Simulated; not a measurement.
# K_Ca (−1) in a 54-atom cell of CaO (Fm-3m), part 2 of 2

One charge state (−1) of a substitutional impurity in CaO (Fm-3m), run in a cell of 54 host atoms with 1 Ca taken out and 1 K put in.

Plane-wave PAW DFT, r2SCAN; relaxation and single points of a defect supercell at fixed charge in a uniform background.

So far: Set-up; Geometry, r2SCAN.

## Step 3: Single point

Level of this step: plane-wave PAW DFT, r2SCAN; single point of a charged defect supercell on the structure relaxed with r2SCAN; PAW set soft_1.

The relaxed structure is kept and the sampling changed to a 2×2×2 shifted mesh. This run also reports how far each state near the gap is spread.

The sampling is now a 2×2×2 shifted mesh.

Input file qm1.point/input.yaml:

```yaml
crystal:
  checkpoint: "../qm1.relax.run"
  host: checkpoint
total_charge: -1
basis:
  ecutwfc: 500
  xc_grid: 2
hamiltonian:
  xc: r2scan
  pseudopotentials: { kind: paw, paw: { folder: soft_1 } }
kpoints:
  mp_grid: { grid: [2, 2, 2], shift: [0.5, 0.5, 0.5] }
scf:
  occupations: { method: fermi_dirac, width: 0.01 }
  max_iter: 60
output:
  forces: true
  eigenvalues: true
  charged_corrections:
    epsilon: 3.85
    static_epsilon: 16.67
    defect_position: [0.666667, 0.666667, 0.333333]
  eigenstates: { localisation: true }
  populations: true
  band_densities: [{ bands: [v1, v1] }, { bands: [c1, c1] }]
  write_density: true
  write_potential: true
  volumetric_format: npy
checkpoint:
  read: "../qm1.relax.run"
  write: "../qm1.point.run"
  compress: false
  write_wavefunctions: false
  write_every: 100000
```

Command:

```bash
$ dft run input.yaml --threads 4 --pin off --max-ram 15073MiB --backend cpu --events-out ev --progress --plain --runs-dir out
```

Numbers of over 12 decimals in the logs are rounded to 6 here.

The log of the run:

```text
[...]
crystal.checkpoint: the structure is that of <dir>, a `relax` run, at its step 4: its result, under r2scan at a charge of -1 e; 54 atoms read, 0 with a starting moment; crystal.structure_sha256 for this input is
[...]
Crystal: 54 atoms, lattice volume = 744.345 Å³
Basis set: ecut = 500 eV, 18883 PW (Γ), exchange–correlation on 150×150×150 points (8 copies of the dense FFT grid, shifted against one another)
Bands: 270, of which v1, the nominal top of the filled ones, is band 216 counted from 1 (215 counted from 0)
Symmetry: 1 space group operations
[...]
k-points: 4 of 8 (time reversal used)
[...]
Stability of the state it starts from, as read at its close in the unpolarized treatment: not read negative (Ritz values of 1 − χ₀K, real part plus size of imaginary part, from 1.1 to 1.7, by its mixing steps under no symmetry)
[...]
SCF iter   6: F=-64348.286082 eV  HF=-64348.286082 eV  |F-HF|=2.38e-8  |Δ(HF+E_count)|=   9.55e-9  Δρ=2.38e-6  dr2=3.22e-8  dr2_τ=4.34e-9  ethr=2.31e-11  ⟨swp⟩=22.2  Hψ=8437  notcnv=0
SCF 1 converged in 6 iterations: F = -64348.286082 eV  dr2 = 3.22e-8
[...]
SCF converged after 6 iterations
Free energy (F): -64348.286082 eV
[...]
Internal energy: -64348.286082 eV  (E = F + TS)
E sigma→0 (E₀):  -64348.286082 eV
Fermi energy:    9.616726 eV
[...]
--- Forces (eV/Å), atoms counted from 1 ---
  atom   1  Ca     0.00081514    -0.00252397    -0.00124862
  atom   2  O     -0.00107850    -0.00395885    -0.00086520
  [... 6 atoms left out ...]
  atom   9  Ca     0.00084450    -0.00022489     0.00014815
  [... 3 atoms left out ...]
  atom  13  Ca     0.00033012    -0.00228340     0.00110768
  [... 1 atom left out ...]
  atom  15  Ca     0.00145502     0.00179724     0.00294231
  [... 12 atoms left out ...]
  atom  28  O      0.00187793    -0.00021780     0.00976290
  [... 3 atoms left out ...]
  atom  32  O      0.00298439     0.00950663    -0.00071374
  [... 1 atom left out ...]
  atom  34  O     -0.00877948    -0.00246428    -0.00160554
  [... 9 atoms left out ...]
  atom  44  O      0.01083464    -0.00044732    -0.00058920
  [... 1 atom left out ...]
  atom  46  O     -0.00049750    -0.01096623    -0.00114892
  [... 3 atoms left out ...]
  atom  50  O      0.00103984    -0.00214740    -0.01154019
  atom  51  K      0.00159323    -0.00142467    -0.00099828
  [... 3 atoms left out ...]
  max |Σ_I F_I| component: 7.65e-2 eV/Å
--- Charged-cell corrections in eV (Makov–Payne, q = -1.000 e, ε = 3.850 of the electrons, 16.670 with the ions) ---
[...]
E_corr1          = +0.595995  (monopole, q²α_M/2εL)
  F Makov-Payne    = n/a  (the rows are of the electrons' constant alone; dft place-levels tells what screens the charge)
[...]
--- Band table (eV) ---
[...]
[... further k-points left out ...]
--- Löwdin populations: 54 sites ---
  site symbol       q [e]
     0     Ca      8.3372
     1      O      7.3712
  [... 6 atoms left out ...]
     8     Ca      8.3330
  [... 3 atoms left out ...]
    12     Ca      8.3331
  [... 1 atom left out ...]
    14     Ca      8.3330
  [... 12 atoms left out ...]
    27      O      7.3771
  [... 3 atoms left out ...]
    31      O      7.3771
  [... 1 atom left out ...]
    33      O      7.3771
  [... 9 atoms left out ...]
    43      O      7.3771
  [... 1 atom left out ...]
    45      O      7.3771
  [... 3 atoms left out ...]
    49      O      7.3771
    50      K      8.2468
  [... 3 atoms left out ...]
  spilling = 0.018400 (of n_electrons = 432.000000)
--- Band densities, each state counted as filled ---
  window                                       electrons  max residual (eV)  cut levels
  bands: [v1, v1]                               2.000000            9.6e-10           1
  bands: [c1, c1]                               2.000000             7.4e-5           0
```

Run time: 89 s. Hardware: 4 threads of Arm Neoverse V2, shared host; peak memory 4.7 GiB; 5.6 min of CPU time.

Under r2SCAN at a 2×2×2 shifted mesh the largest force component on this structure is 0.01 eV/Å.

States next to the filling edge at the first k-point, on the run's own zero (eigenstates.tsv). The participation number counts the atoms that a state is spread over, of 54; bands count from 0.

```tsv
spin	band	energy (eV)	occupation	participation	largest share on	share
both	210	7.083	2.00	19.6	O44	0.07
both	211	7.117	2.00	22.5	O50	0.09
both	212	7.117	2.00	22.5	O46	0.09
both	213	7.253	2.00	16.2	O6	0.09
both	214	7.375	2.00	17.9	O44	0.11
both	215	7.375	2.00	17.9	O28	0.10
both	216	12.061	0.00	44.2	Ca5	0.03
both	217	12.122	0.00	44.2	Ca3	0.03
both	218	12.122	0.00	44.2	Ca17	0.03
both	219	12.600	0.00	44.8	Ca7	0.03
both	220	12.600	0.00	44.8	Ca1	0.03
```

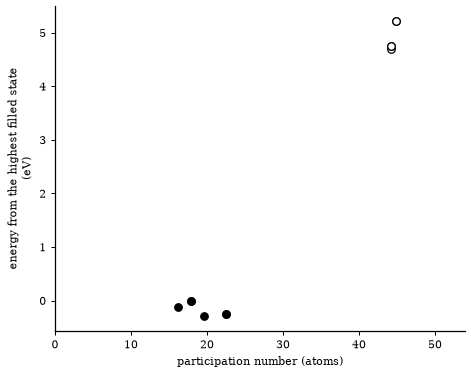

States next to the filling edge at the first k-point: energy against spread. Filled marks are occupied, open marks empty.

Under r2SCAN at the first k-point of a 2×2×2 shifted mesh, the highest filled state is spread over 18 of 54 atoms, and the lowest empty one, 4.69 eV above it, is spread over 44 of 54 atoms.

Löwdin populations of the atoms near the centre, and their excess over far atoms of the same element, which can also hold differences between inequivalent host sites (the log counts sites from 0):

```tsv
atom	distance from the centre (Å)	electrons	excess
K51	0.01	8.247	-
O44	2.55	7.377	0.005
O46	2.55	7.377	0.005
O50	2.55	7.377	0.005
O28	2.56	7.377	0.005
O32	2.56	7.377	0.005
O34	2.56	7.377	0.005
Ca9	3.37	8.333	-0.005
```

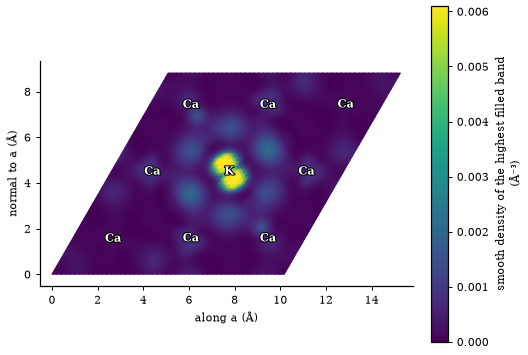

Smooth density of the highest filled band in the ac plane at fractional y = 0.667, through the centre, with atoms of Ca and K within 0.45 Å of it.

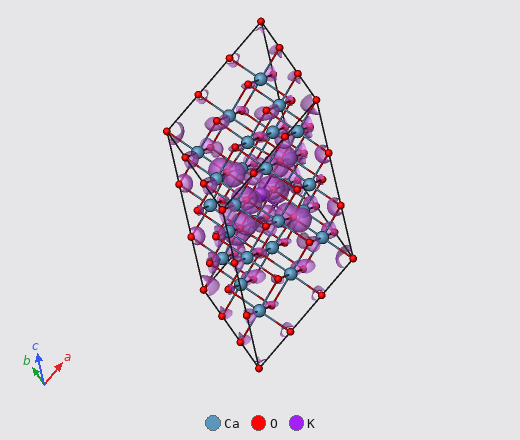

Surface of smooth density of the highest filled band = 0.0089 Å⁻³, which holds about 70 % of the integral of its size. Bonds to atoms that aren't drawn are left out.

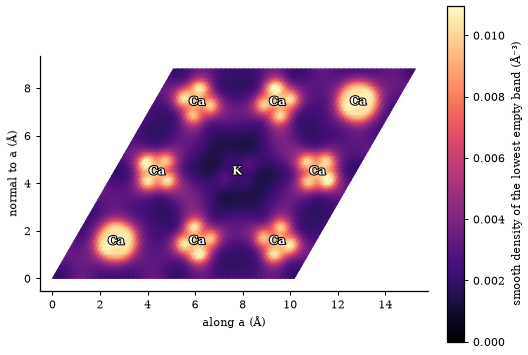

Smooth density of the lowest empty band in the ac plane at fractional y = 0.667, through the centre, with atoms of Ca and K within 0.45 Å of it.

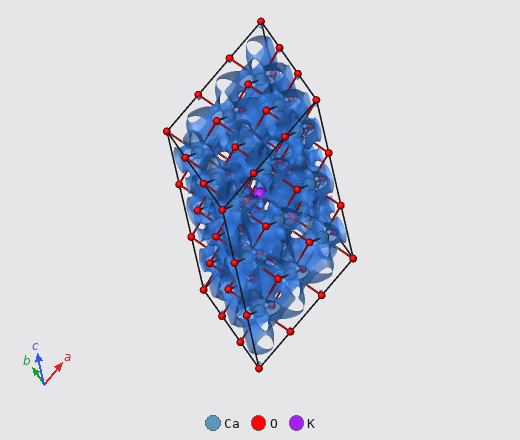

Surface of smooth density of the lowest empty band = 0.0025 Å⁻³, which holds about 70 % of the integral of its size. Bonds to atoms that aren't drawn are left out.

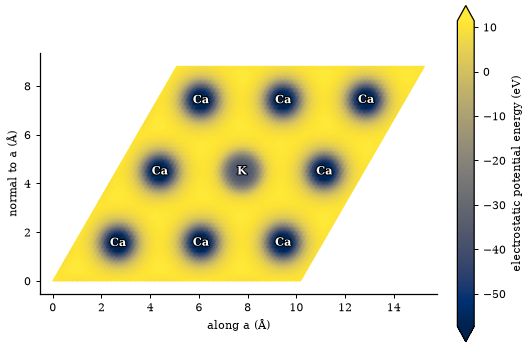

Electrostatic potential energy in the ac plane at fractional y = 0.667, through the centre, with atoms of Ca and K within 0.45 Å of it. With pseudopotentials it is smooth inside the atoms' cores, unlike the true potential.

From the caveats of place-levels on the r2SCAN run of this state at a 2×2×2 shifted mesh, each cut to its opening words:

- charge −1: it parts from the run at its places by a charge that spreads by about 3.5 Å along one vector (1.4 Å or more is wide), by its potential at epsilon 3.85, taken [...]
- charge −1: its alignment with the host at atomic sites is doubtful: the cell is too small to show whether the defect's potential has decayed: take a larger one

## Step 4: What came out

| Property | Result |
| --- | --- |
| charge | −1 |
| total moment | none, the run has no spin polarisation |
| energy gained in the first finished relaxation of this state as set up | 1.80 eV, from the randomly displaced start |
| largest displacement from the ideal sites | 0.16 Å |
| neighbours of K51 | O 2.56, O 2.56, O 2.56, O 2.56, O 2.56, O 2.56 Å |
| move of K51 off its site | 0.00 Å |
| highest filled state at the first k-point | spread over 18 of 54 atoms |
| lowest empty state at the first k-point | 4.69 eV above it, spread over 44 of 54 atoms |

What this shows: At charge −1 the cell relaxes by 1.80 eV from its start (a figure that depends in part on that start) in its first finished relaxation; after the last one (r2SCAN) atoms stand up to 0.16 Å from the ideal sites; at the first k-point the highest filled state is spread over 18 of 54 atoms and the lowest empty one lies 4.69 eV above it. place-levels (r2SCAN) holds charge −1 at 0 μB, and puts (0/−1) at 0.08 eV above the valence top, with a gap of 4.20 eV. The energy fell by 1.799 eV from the randomly displaced start; against the sites as typed, O44 ends farthest off, by 0.16 Å, once the mean shift is taken out. Against a neutral run at the same places, place-levels reads the difference in charge as wide (3.45 Å where it is widest against the cell, wide from 1.44 Å); the carrier so read can be that of either run. What this leaves open: r2SCAN makes the gap too small and tends to spread out bound carriers.

[Logs are printed without paths, hosts, clocks, repeated set-up lines and the standing remarks that a program may print on its own settings, such as how far it seeks lower states.]

[Hosts, paths, dates, database ids (printed as entryN), source tags and the programs' standing remarks are cut or masked in the printed files.]

[A defect's name tells the site on which it was built; relaxed atoms can leave that site.]

[For some hosts the program warned that the k-mesh of the response run may be too coarse for force constants and the static dielectric constant; such warnings are not shown here.]
